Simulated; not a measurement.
# How NMR lines of MgV₂O₅ move with temperature

MgV₂O₅, orthorhombic, space group Cmcm (No. 63). Each V ion has spin 1/2; the little of its spin density that sits at the other nuclei shifts their NMR lines. That density was computed with PBEsol (U = 3.25 eV on V), relaxed atoms and all moments parallel, and scaled down to the polarisation that a field gives above the ordering temperature, as S(S + 1)/(T − θ), with θ set to zero, which leaves the size of the shifts rough.

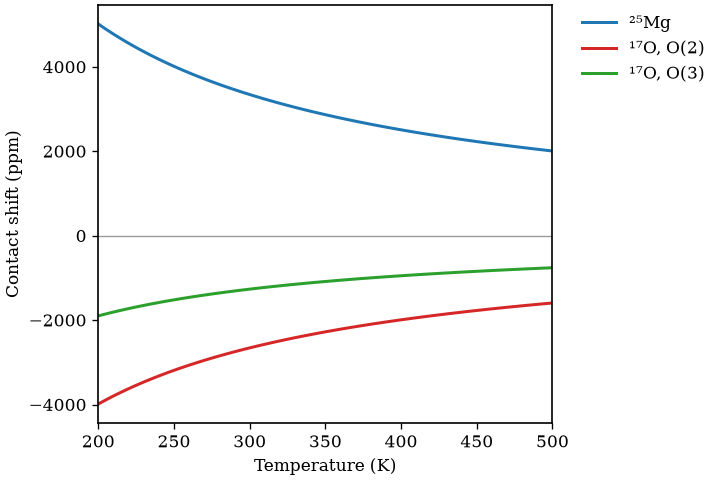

Of the nuclei drawn, Mg shifts most, from 4560 ppm at 220 K to 2090 ppm at 480 K. Nearest V atoms: three at 1.97 Å from O(2); two at 2.00 Å from O(3). With θ = 0 each shift is proportional to 1/T, which is Curie's law; couplings between the moments change that. Where the shift is negative, as on O(2) and O(3), the spin density at the nucleus points against the moments. Ordinary chemical shifts hardly change with temperature, so such a plot tells the two apart. Orbital shifts and those from an anisotropic g aren't included. The moment is taken as spin alone, though V in this state can carry an orbital part. The structure is taken as given: this run doesn't tell whether it is the form that the compound takes at room conditions.

Measured cost: 39 s on 4 threads of Arm Neoverse V1, shared host (SCF and fields at the nuclei, PBEsol+U, spin-polarised, MgV2O5, 16 atoms, k-mesh 6×6×2, cutoff 420 eV).
